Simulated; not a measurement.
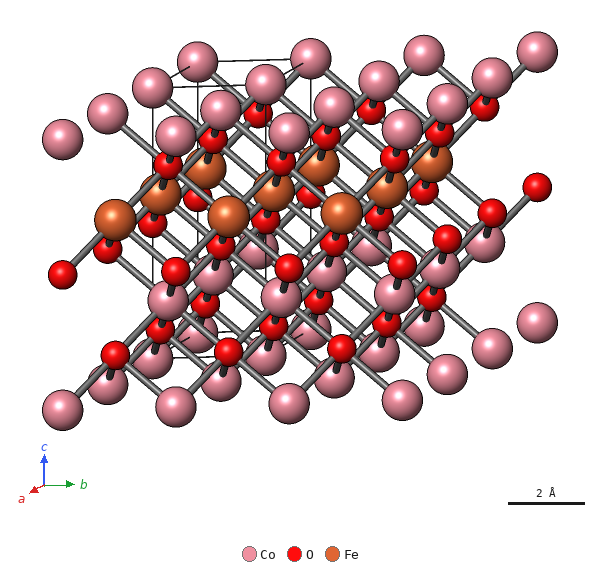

Figure 1. The input geometry (ball-and-stick view of the cell of the calculation, repeated 3 × 3 × 1, seen slightly off an axis). Near neighbours in the crystal (not all of them lie inside the picture): Co has 6 O at 2.13 Å; O has 3 Co at 2.13 Å and 3 Fe at 2.13 Å; O has 6 Co at 2.13 Å; Fe has 6 O at 2.13 Å.

FeCo2O3: geometry relaxation (part 1 of 3)

- system: FeCo2O3 (P-3m1, 6 atoms in the cell)
- method: DFT PBE, scalar-relativistic, plane waves, PAW, spin-polarised

The structure derives from an entry of the Crystallography Open Database. It belongs to a series of runs on one base structure; here: superlattice of 2 and 1 planes along [1 1 1]. Figures and captions count atoms from 1; the log counts them from 0 in places.

Input file:
```yaml
crystal:
  lattice:
    - [3.0182520706, 0.0, 0.0]
    - [-1.5091260353, 2.6138829681, 0.0]
    - [0.0, 0.0, 7.393177488]
  atoms:
    - { symbol: Co, position: [0.0, 0.0, 0.0], spin: 2.741 }
    - { symbol: O, position: [0.0, 0.0, 0.5], spin: 0.354 }
    - { symbol: Co, position: [0.3333333333, 0.6666666667, 0.3333333333], spin: 2.741 }
    - { symbol: O, position: [0.6666666667, 0.3333333333, 0.1666666667], spin: 0.354 }
    - { symbol: Fe, position: [0.6666666667, 0.3333333333, 0.6666666667], spin: 3.794 }
    - { symbol: O, position: [0.3333333333, 0.6666666667, 0.8333333333], spin: 0.354 }
basis:
  ecutwfc: 420
kpoints:
  mp_grid: { grid: [12, 12, 6] }
hamiltonian:
  xc: pbe
scf:
  occupations: { method: gaussian, width: 0.1 }
output:
  forces: true
  stress: true
  eigenvalues: true
  populations: true
magnetization:
  spin_polarized: true
relax:
  adjacent_minimum: "off"
  f_tol: 0.01
  max_steps: 45
  cell: { stress_tol: 0.05 }
```

Run as:
```bash
dft run input.yaml --threads 2 --pin off --max-ram 5120MiB --backend cpu --events-out ev --progress --plain --runs-dir out
```

Log:
```
Engine: dft, aarch64-unknown-linux-gnu
Pseudopotentials: kind: paw
Pseudopotential: Co, paw, valence charge 17, recommended cutoff 420 eV (normal), Co.paw
Pseudopotential: O, paw, valence charge 6, recommended cutoff 420 eV (normal), O.paw
Pseudopotential: Fe, paw, valence charge 16, recommended cutoff 420 eV (normal), Fe.paw
Functional definition: PBE
  parameter kappa = 0.804
  parameter beta = 0.06672455060314922
  exchange = pbe_x(kappa = kappa, mu = beta*pi^2/3)
  correlation = pbe_c(beta = beta)
Crystal: 6 atoms, lattice volume = 58.327 Å³
Basis set: ecut = 420 eV, 1081 PW (Γ), exchange–correlation on 48×48×100 points (8 copies of the dense FFT grid, shifted against one another)
Bands: 48, of which v1, the nominal top of the filled ones, is band 34 counted from 1 (33 counted from 0)
Symmetry: 12 space group operations
Space group: P-3m1 (ITA 164), of the structure as read, at distance tolerance 3.9e-5 Å
Magnetic group: BNS 164.85 (UNI 1315), of the structure as read, at distance tolerance 3.9e-5 Å
k-points: 100 of 864
Non-local potential: Co, projectors of the file, l = 0: 3, l = 1: 2, l = 2: 3, l = 3: 1
Non-local potential: O, projectors of the file, l = 0: 2, l = 1: 2, l = 2: 1
Non-local potential: Fe, projectors of the file, l = 0: 3, l = 1: 2, l = 2: 3, l = 3: 1
PAW form: soft (Blöchl's): semilocal exchange-correlation on the pseudo side does not see the compensation charge
PAW one-centre angular grid: Co, 590 points (default); XC on 64 Gauss nodes
PAW one-centre angular grid: O, 110 points (default); XC on 64 Gauss nodes
PAW one-centre angular grid: Fe, 590 points (default); XC on 64 Gauss nodes
Initial density: superposition of atomic densities (chi_scale 0.1, normalization cell, long waves kept (reshape's long-wave potential 0.06 eV rms))
Starting moments: Σ|m| = 10.338 μB on 6 of 6 sites
Initial wavefunctions: pseudopotential atomic-orbital guess
Functional: x = pbe(κ = 0.804, μ = 0.2195149727645171), c = pbe(β = 0.06672455060314922)
SCF iter   1: F=—  HF=-16428.074315 eV  |F-HF|=—  |Δ(HF+E_count)|=         —  Δρ=1.12e-1 (↑9.51e-2 ↓1.12e-1)  dr2=1.87e1  dr2_m=2.94e-1  M=9.118 μB ∫|m|=9.120 μB  β_m=0.30  ethr=3.10e-3  ⟨swp⟩=5.6  Hψ=31569  notcnv=0  defer=30
Mixer restart at iter 1: flushing history
preconditioner: auto → Kerker (q_TF=auto, 2.799 Å⁻¹)  [metal: Δε(μ)=0.000 eV  Ē_g=11.852 eV  σ=0.100 eV  W_gap=0.00  n_scr=24 (ndim 8)  ℏωp=32.3 eV  f_vac=0.000  D(μ)=12.53/eV (n_scr^D=212)]
spin=Collinear: Kerker preconditioning applied to the charge; magnetization (m = ρ↑ − ρ↓) channel mixes plain (no charge-response kernel on spin).
SCF iter   2: F=—  HF=-16427.734508 eV  |F-HF|=—  |Δ(HF+E_count)|=   3.40e-1  Δρ=5.01e-2 (↑3.96e-2 ↓5.01e-2)  dr2=3.85e0  dr2_m=1.43e-1  M=9.302 μB ∫|m|=9.309 μB  β_m=0.40  ethr=3.10e-3  ⟨swp⟩=3.0  Hψ=21314  notcnv=0  defer=889
SCF iter   3: F=—  HF=-16429.449642 eV  |F-HF|=—  |Δ(HF+E_count)|=    1.72e0  Δρ=2.35e-2 (↑1.77e-2 ↓2.35e-2)  dr2=3.99e-1  dr2_m=7.07e-2  M=9.475 μB ∫|m|=9.491 μB  β_m=0.63  ethr=3.10e-3  ⟨swp⟩=2.4  Hψ=14815  notcnv=0  defer=905
SCF iter   4: F=—  HF=-16430.951374 eV  |F-HF|=—  |Δ(HF+E_count)|=    1.50e0  Δρ=2.01e-2 (↑1.28e-2 ↓2.01e-2)  dr2=2.35e-1  dr2_m=5.88e-2  M=9.684 μB ∫|m|=9.711 μB  β_m=0.81  ethr=5.87e-4  ⟨swp⟩=2.1  Hψ=16066  notcnv=0  defer=901
SCF iter   5: F=—  HF=-16431.377167 eV  |F-HF|=—  |Δ(HF+E_count)|=         —  Δρ=1.98e-2 (↑1.18e-2 ↓1.98e-2)  dr2=3.99e-1  dr2_m=4.78e-2  M=9.982 μB ∫|m|=10.018 μB  β_m=0.81  ethr=3.45e-4  ⟨swp⟩=2.1  Hψ=16531  notcnv=0  defer=901
Mixer restart at iter 5: flushing history
SCF iter   6: F=—  HF=-16431.456932 eV  |F-HF|=—  |Δ(HF+E_count)|=   7.98e-2  Δρ=2.05e-2 (↑1.11e-2 ↓2.05e-2)  dr2=3.21e-1  dr2_m=3.88e-2  M=9.991 μB ∫|m|=10.034 μB  β_m=0.68  ethr=3.45e-4  ⟨swp⟩=2.7  Hψ=20025  notcnv=0  defer=889
SCF iter   7: F=—  HF=-16431.411121 eV  |F-HF|=—  |Δ(HF+E_count)|=   4.58e-2  Δρ=3.96e-3 (↑3.96e-3 ↓3.07e-3)  dr2=1.00e-2  dr2_m=2.94e-3  M=9.992 μB ∫|m|=10.035 μB  β_m=0.78  ethr=3.45e-4  ⟨swp⟩=2.1  Hψ=17354  notcnv=0  defer=890
SCF iter   8: F=—  HF=-16431.409736 eV  |F-HF|=—  |Δ(HF+E_count)|=   1.38e-3  Δρ=3.96e-3 (↑1.76e-3 ↓3.96e-3)  dr2=1.18e-2  dr2_m=9.40e-4  M=9.991 μB ∫|m|=10.036 μB  β_m=0.67  ethr=1.47e-5  ⟨swp⟩=2.0  Hψ=17289  notcnv=0  defer=890
SCF iter   9: F=—  HF=-16431.407612 eV  |F-HF|=—  |Δ(HF+E_count)|=   2.12e-3  Δρ=1.36e-3 (↑6.45e-4 ↓1.36e-3)  dr2=1.36e-3  dr2_m=1.56e-4  M=9.989 μB ∫|m|=10.033 μB  β_m=0.78  ethr=1.47e-5  ⟨swp⟩=2.2  Hψ=16217  notcnv=0  defer=890
SCF iter  10: F=—  HF=-16431.408191 eV  |F-HF|=—  |Δ(HF+E_count)|=   5.79e-4  Δρ=4.05e-4 (↑2.00e-4 ↓4.05e-4)  dr2=1.40e-4  dr2_m=1.18e-5  M=9.987 μB ∫|m|=10.031 μB  β_m=0.89  ethr=2.00e-6  ⟨swp⟩=2.2  Hψ=14203  notcnv=0  defer=890
SCF iter  11: F=—  HF=-16431.408245 eV  |F-HF|=—  |Δ(HF+E_count)|=   5.44e-5  Δρ=3.01e-4 (↑1.15e-4 ↓3.01e-4)  dr2=1.37e-4  dr2_m=6.26e-6  M=9.987 μB ∫|m|=10.031 μB  β_m=0.94  ethr=2.05e-7  ⟨swp⟩=2.3  Hψ=14668  notcnv=0  defer=890
SCF iter  12: F=—  HF=-16431.408245 eV  |F-HF|=—  |Δ(HF+E_count)|=   1.37e-7  Δρ=7.02e-5 (↑5.42e-5 ↓7.02e-5)  dr2=4.73e-6  dr2_m=1.12e-6  M=9.987 μB ∫|m|=10.031 μB  β_m=0.97  ethr=2.02e-7  ⟨swp⟩=1.0  Hψ=9634  notcnv=0  defer=890
SCF iter  13: F=—  HF=-16445.476267 eV  |F-HF|=—  |Δ(HF+E_count)|=         —  Δρ=4.75e-1 (↑4.75e-1 ↓4.65e-1)  dr2=6.28e-2  dr2_m=1.18e2  M=-1.388 μB ∫|m|=8.846 μB  β_m=1.00  ethr=6.95e-9  ⟨swp⟩=2.0  Hψ=13623  notcnv=0  defer=890
Mixer restart at iter 13: flushing history
SCF iter  14: F=—  HF=-16431.666209 eV  |F-HF|=—  |Δ(HF+E_count)|=    1.38e1  Δρ=3.79e-2 (↑5.21e-3 ↓3.79e-2)  dr2=5.33e-1  dr2_m=2.01e-1  M=-1.341 μB ∫|m|=8.953 μB  β_m=0.97  ethr=7.35e-5  ⟨swp⟩=3.0  Hψ=23631  notcnv=0  defer=890
SCF iter  15: F=—  HF=-16431.768549 eV  |F-HF|=—  |Δ(HF+E_count)|=   1.02e-1  Δρ=4.42e-2 (↑4.42e-2 ↓2.90e-2)  dr2=1.63e0  dr2_m=1.45e-1  M=-1.895 μB ∫|m|=9.053 μB  β_m=0.56  ethr=7.35e-5  ⟨swp⟩=3.3  Hψ=22858  notcnv=0  defer=1243  recentre
SCF iter  16: F=—  HF=-16431.577340 eV  |F-HF|=—  |Δ(HF+E_count)|=   1.91e-1  Δρ=1.87e-2 (↑3.60e-3 ↓1.87e-2)  dr2=1.41e-1  dr2_m=4.18e-2  M=-1.471 μB ∫|m|=8.992 μB  β_m=0.73  ethr=7.35e-5  ⟨swp⟩=3.1  Hψ=21968  notcnv=0  defer=1238
SCF iter  17: F=—  HF=-16431.542108 eV  |F-HF|=—  |Δ(HF+E_count)|=   3.52e-2  Δρ=4.52e-3 (↑4.31e-3 ↓4.52e-3)  dr2=3.95e-2  dr2_m=4.29e-3  M=-1.682 μB ∫|m|=9.039 μB  β_m=0.63  ethr=7.35e-5  ⟨swp⟩=2.0  Hψ=18589  notcnv=0  defer=1240
SCF iter  18: F=—  HF=-16431.539444 eV  |F-HF|=—  |Δ(HF+E_count)|=   2.66e-3  Δρ=1.51e-3 (↑1.51e-3 ↓1.48e-3)  dr2=1.00e-2  dr2_m=2.26e-4  M=-1.658 μB ∫|m|=9.043 μB  β_m=0.72  ethr=5.81e-5  ⟨swp⟩=2.0  Hψ=10717  notcnv=0  defer=1240
SCF iter  19: F=—  HF=-16431.538646 eV  |F-HF|=—  |Δ(HF+E_count)|=   7.98e-4  Δρ=1.50e-3 (↑1.50e-3 ↓1.26e-3)  dr2=1.34e-3  dr2_m=5.09e-4  M=-1.612 μB ∫|m|=9.037 μB  β_m=0.86  ethr=1.48e-5  ⟨swp⟩=1.3  Hψ=9775  notcnv=0  defer=1240
SCF iter  20: F=—  HF=-16431.539239 eV  |F-HF|=—  |Δ(HF+E_count)|=   5.93e-4  Δρ=4.84e-4 (↑4.84e-4 ↓3.70e-4)  dr2=1.08e-4  dr2_m=4.12e-5  M=-1.611 μB ∫|m|=9.037 μB  β_m=0.93  ethr=1.97e-6  ⟨swp⟩=2.0  Hψ=12323  notcnv=0  defer=1239
SCF iter  21: F=—  HF=-16431.539343 eV  |F-HF|=—  |Δ(HF+E_count)|=   1.04e-4  Δρ=4.21e-4 (↑4.21e-4 ↓2.60e-4)  dr2=1.11e-4  dr2_m=2.91e-5  M=-1.614 μB ∫|m|=9.038 μB  β_m=0.97  ethr=1.59e-7  ⟨swp⟩=2.0  Hψ=16822  notcnv=0  defer=1239
SCF iter  22: F=—  HF=-16431.539446 eV  |F-HF|=—  |Δ(HF+E_count)|=   1.03e-4  Δρ=3.76e-4 (↑3.76e-4 ↓1.28e-4)  dr2=6.51e-5  dr2_m=1.58e-5  M=-1.611 μB ∫|m|=9.037 μB  β_m=0.98  ethr=1.59e-7  ⟨swp⟩=2.0  Hψ=16198  notcnv=0  defer=1239
SCF iter  23: F=—  HF=-16431.539495 eV  |F-HF|=—  |Δ(HF+E_count)|=   4.85e-5  Δρ=2.63e-4 (↑2.63e-4 ↓2.17e-4)  dr2=7.28e-5  dr2_m=1.43e-5  M=-1.610 μB ∫|m|=9.037 μB  β_m=0.99  ethr=9.58e-8  ⟨swp⟩=2.0  Hψ=16215  notcnv=0  defer=1239
SCF iter  24: F=—  HF=-16431.539524 eV  |F-HF|=—  |Δ(HF+E_count)|=   2.89e-5  Δρ=1.45e-4 (↑6.88e-5 ↓1.45e-4)  dr2=2.11e-5  dr2_m=2.21e-6  M=-1.613 μB ∫|m|=9.037 μB  β_m=1.00  ethr=9.58e-8  ⟨swp⟩=2.0  Hψ=16404  notcnv=0  defer=1239
SCF iter  25: F=—  HF=-16431.539530 eV  |F-HF|=—  |Δ(HF+E_count)|=   6.30e-6  Δρ=1.81e-4 (↑1.81e-4 ↓1.40e-4)  dr2=4.76e-5  dr2_m=2.92e-6  M=-1.612 μB ∫|m|=9.037 μB  β_m=0.77  ethr=3.10e-8  ⟨swp⟩=2.0  Hψ=16500  notcnv=0  defer=1239
SCF iter  26: F=—  HF=-16431.539527 eV  |F-HF|=—  |Δ(HF+E_count)|=   2.82e-6  Δρ=3.78e-5 (↑2.42e-5 ↓3.78e-5)  dr2=1.77e-6  dr2_m=7.65e-8  M=-1.615 μB ∫|m|=9.037 μB  β_m=0.72  ethr=3.10e-8  ⟨swp⟩=2.1  Hψ=12258  notcnv=0  defer=1239
SCF iter  27: F=—  HF=-16431.539527 eV  |F-HF|=—  |Δ(HF+E_count)|=   4.08e-8  Δρ=1.51e-5 (↑1.51e-5 ↓1.11e-5)  dr2=2.90e-7  dr2_m=3.96e-8  M=-1.614 μB ∫|m|=9.037 μB  β_m=0.86  ethr=2.61e-9  ⟨swp⟩=2.3  Hψ=16078  notcnv=0  defer=1239
SCF iter  28: F=—  HF=-16431.539527 eV  |F-HF|=—  |Δ(HF+E_count)|=   6.77e-8  Δρ=1.18e-5 (↑1.18e-5 ↓5.94e-6)  dr2=1.27e-7  dr2_m=8.90e-9  M=-1.614 μB ∫|m|=9.037 μB  β_m=0.93  ethr=4.26e-10  ⟨swp⟩=2.3  Hψ=15450  notcnv=0  defer=1239
SCF iter  29: F=—  HF=-16431.539527 eV  |F-HF|=—  |Δ(HF+E_count)|=   3.03e-9  Δρ=2.53e-6 (↑1.98e-6 ↓2.53e-6)  dr2=1.14e-8  dr2_m=7.41e-10  M=-1.614 μB ∫|m|=9.037 μB  β_m=0.97  ethr=1.86e-10  ⟨swp⟩=2.4  Hψ=13648  notcnv=0  defer=1239
SCF iter  30: F=-16431.539527 eV  HF=-16431.539527 eV  |F-HF|=3.47e-9  |Δ(HF+E_count)|=  8.19e-10  Δρ=2.17e-6 (↑1.49e-6 ↓2.17e-6)  dr2=4.43e-9  dr2_m=9.24e-10  M=-1.614 μB ∫|m|=9.037 μB  ethr=1.68e-11  ⟨swp⟩=7.6  Hψ=38263  notcnv=0
SCF 1 converged in 30 iterations: F = -16431.539527 eV  dr2 = 4.43e-9
  greatest PAW one-centre occupation: 1.005 electrons in one spin orbital (limit 2), on the Fe atom at site 4 (counted from 0), in its partial waves of l = 1
relax step   1: F+E_penalty+E_count = -16431.53952714 eV  Δ(F+E_penalty+E_count) = +0.000e0 eV  max|allowed force component| = 5.230e-1 eV/Å  Δτ_max = 0.0000 Å  P = -1.196 GPa  Ω = 58.327 Å³  (30 SCF iters, dr2 threshold 1.00e-7 eV, accepted)
Crystal: 6 atoms, lattice volume = 58.084 Å³
Basis set: ecut = 420 eV, 1093 PW (Γ), exchange–correlation on 48×48×100 points (8 copies of the dense FFT grid, shifted against one another)
Initial density: handed on by an earlier stage of this run
Starting moments: Σ|m| = 10.338 μB on 6 of 6 sites; this step starts from the density that it was given
Initial wavefunctions: those handed on with the density
iter 1 solved again at ethr=1.66e-5 eV; its pass at ethr=3.10e-3 eV (dr2=1.13e-2 eV) is discarded
```

Run time: the PBE cell relaxation behind this (6 atoms in its input) took 6.7 min of wall time on 2 threads of Arm Neoverse V1, with a peak memory of 0.86 GiB. The host was shared with other jobs. The program was a development build.
